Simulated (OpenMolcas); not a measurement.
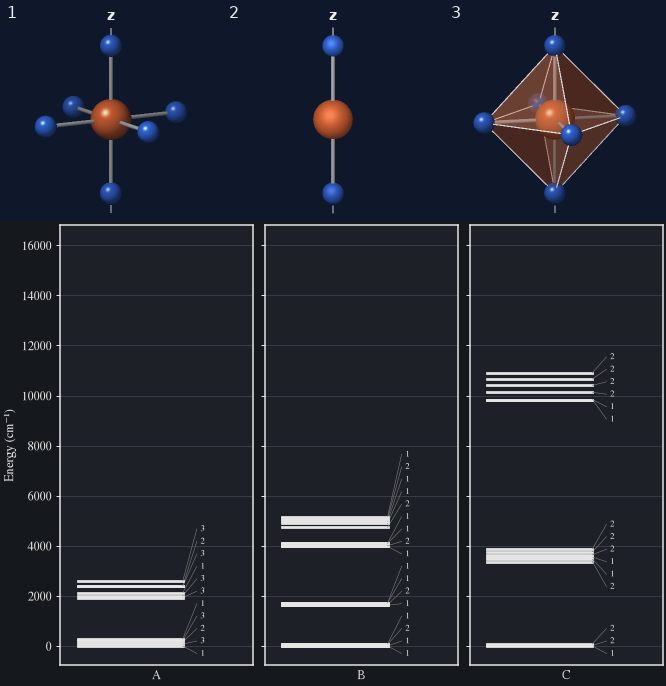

Fe⁴⁺ (3d⁴) among point charges in three arrangements (top) and its lowest levels in each (bottom, numbers are degeneracies). The calculation used state-averaged SS-CASPT2, IPEA shift 0.25, imaginary shift 0.1 hartree, closed shells 3s 3p correlated, active space 4 electrons in the shell 3d, basis ANO-RCC-VDZP, DKH2 scalar Hamiltonian, spin-orbit coupling by RASSI with atomic mean-field integrals (OpenMolcas).

(1) 6 point charges of −1.1 e at 1.83 Å, arranged as: octahedron (Oh)
(2) 2 point charges of −2 e at 1.94 Å, arranged as: linear (D∞h)
(3) 6 point charges of −2.2 e at 1.81 Å, arranged as: tetragonal octahedron (D4h), axial distortion 1.04

Question: Match the level schemes to the arrangements.

Answer: A is (1). The ground level is A₁, non-degenerate, 100 % from states of spin multiplicity 5. The next level lies at 79 cm⁻¹ (T₁). B is (3). The ground level is A₁, non-degenerate, 100 % from states of spin multiplicity 5. The next level lies only 1.0 cm⁻¹ higher, so the two form a quasi-doublet; the first real gap is 59 cm⁻¹. C is (2). The ground level is non-degenerate, 100 % from states of spin multiplicity 5. The next level lies at 21 cm⁻¹.

Caveat: orbital doublet at a regular site, Jahn-Teller distortion not allowed for; point charges lack covalency, field too small at true ligand charges; small active space favours high spin, ground spin may be wrong.

Timing: 3 timed runs behind this took 3.3 to 14 s of wall time each, on one thread (processor not recorded). Launch command of the longest: `OMP_NUM_THREADS=1 MOLCAS_MEM=1689 MOLCAS_PROJECT=a pymolcas a.inp > a.log`.
